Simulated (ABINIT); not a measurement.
# Infrared spectrum of CsH from first principles

CsH, cubic, space group Pm3̄m (No. 221), with a = 3.637 Å. The modes were computed with LDA in ABINIT, at the computed lattice constants. Each line is drawn with a width of 10 cm⁻¹, chosen for the plot; the lines are those of transverse modes, and the longitudinal ones of polar modes lie higher.

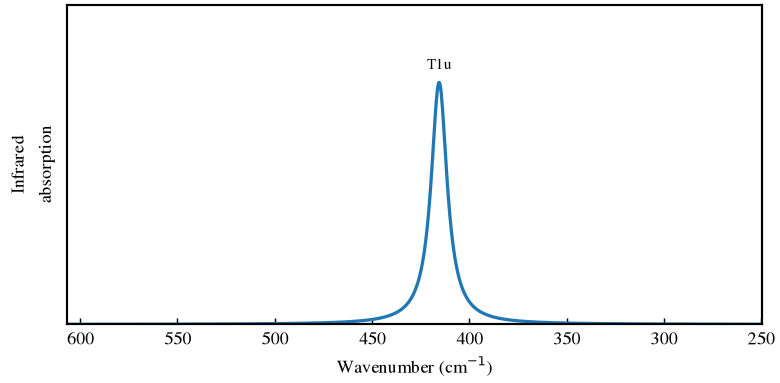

With two atoms in the primitive cell there are 3 optical modes. The two transverse ones lie at 415.5 cm⁻¹; the longitudinal one is lifted by its electric field. The vibrations raise the dielectric constant from 4.25 (electrons alone) to 12.41. By the Lyddane–Sachs–Teller relation the longitudinal partner of the single infrared mode then lies at 710 cm⁻¹.

The run says nothing on whether this crystal structure is the stable one.

Measured cost of this study's runs, whether or not they are used above (ABINIT, LDA, CsH, 2 atoms, k-mesh 6×6×6, cutoff 31 Ha), on shared hosts:

| run | hardware | wall time |
| --- | --- | --- |
| single point | 2 MPI ranks of Arm Neoverse V2 | 5.8 s |
| zone-centre linear response | 2 MPI ranks of Arm Neoverse V2 | 95 s |
| zone-centre analysis | 1 thread of Arm Neoverse V2 | 0.53 s |

Each time is that of one step. Some steps read the files of earlier runs, which need not all be listed here.
